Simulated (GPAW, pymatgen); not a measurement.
# The cell of PbSe by three functionals, against the measured one

Clausthalite (PbSe) (space group Fm3̄m, No. 225), with a = 6.121 Å, as measured (doi:10.1107/S0108270187091509). The cell and the atoms were relaxed at zero pressure with three functionals in GPAW.

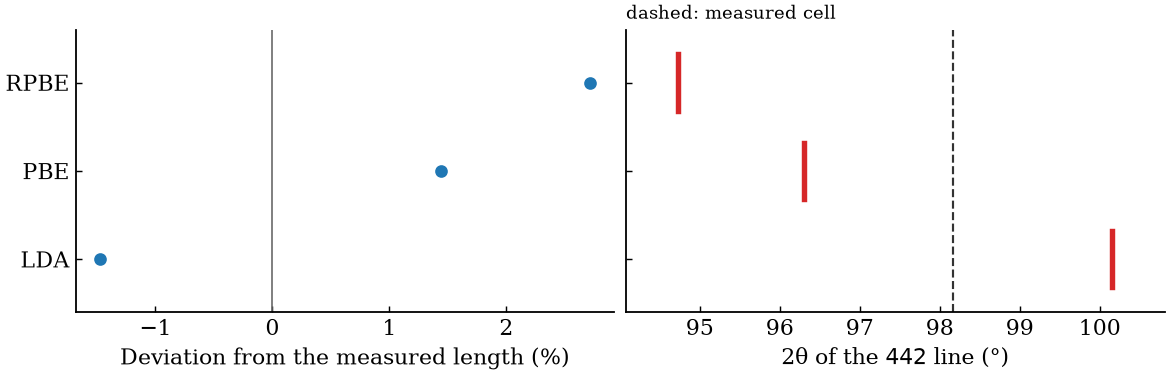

The volume deviates by −4.4 % with LDA, the smallest cell, to +8.4 % with RPBE, the largest. In a powder pattern that matters: with Cu Kα radiation (1.5418 Å) the (442) line stands at 98.16° for the measured cell and between 94.73° and 100.16° for the computed ones, a smaller cell giving the larger angle. The computed cells leave out thermal expansion and zero-point motion, which usually make a real cell slightly larger; it was measured at 298 K.

| functional | a (Å) | volume (%) |
| --- | --- | --- |
| measured | 6.121 |  |
| LDA | 6.031 | −4.4 |
| PBE | 6.210 | +4.4 |
| RPBE | 6.287 | +8.4 |

Measured cost of the runs behind these results (PbSe), on shared hosts:

| program | run | level | atoms | k-mesh | cutoff | hardware | wall time |
| --- | --- | --- | --- | --- | --- | --- | --- |
| pymatgen | X-ray powder pattern | – | – | – | – | 4 threads of Arm Neoverse V1 | 2 s |
| GPAW | relaxation | LDA | 2 | 8×8×8 | 700 eV | 4 MPI ranks of Arm Neoverse N1 | 42 s |
| GPAW | relaxation | PBE | 2 | 8×8×8 | 700 eV | 4 MPI ranks of Arm Neoverse N1 | 46 s |
| GPAW | relaxation | RPBE | 2 | 8×8×8 | 700 eV | 4 MPI ranks of Arm Neoverse N1 | 47 s |
